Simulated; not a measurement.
# Atoms in MoP₄

MoP₄ (space group C2/c, No. 15), a = 5.324 Å, b = 11.168 Å, c = 5.861 Å and β = 110.8°. This is the relaxed structure, by r²SCAN.

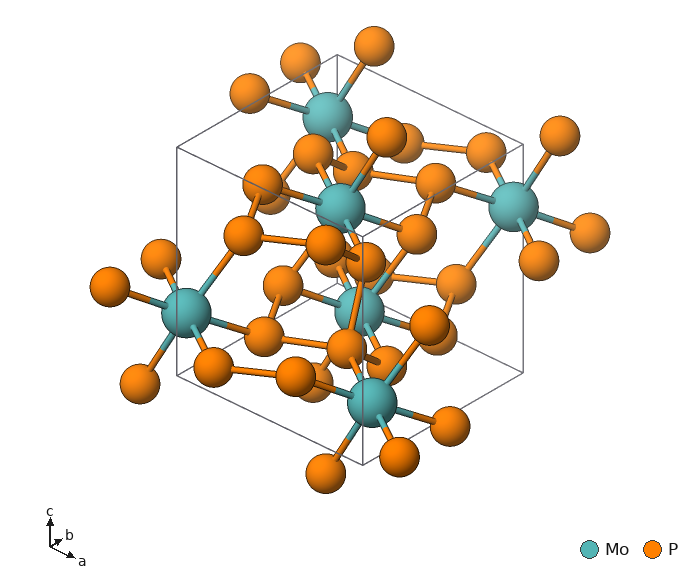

Thin lines mark the conventional cell. Atoms beyond the cell are drawn where they complete the neighbours of those inside.

Each Mo has six P neighbours, 2.39–2.48 Å away, at the corners of a distorted octahedron. The MoP₆ octahedra share edges with one another. Taken together, the bonds run through the whole crystal in three dimensions.

With 4 formula units in a cell of 325.7 Å³ the density is 4.48 g/cm³. The structure is taken as given: this run doesn't tell whether it is the form that the compound takes at room conditions.

Measured cost: 7.8 min on 1 thread of Arm Neoverse V1, shared host (cell relaxation, r2SCAN, MoP4, 10 atoms, k-mesh 9×9×7, cutoff 500 eV).
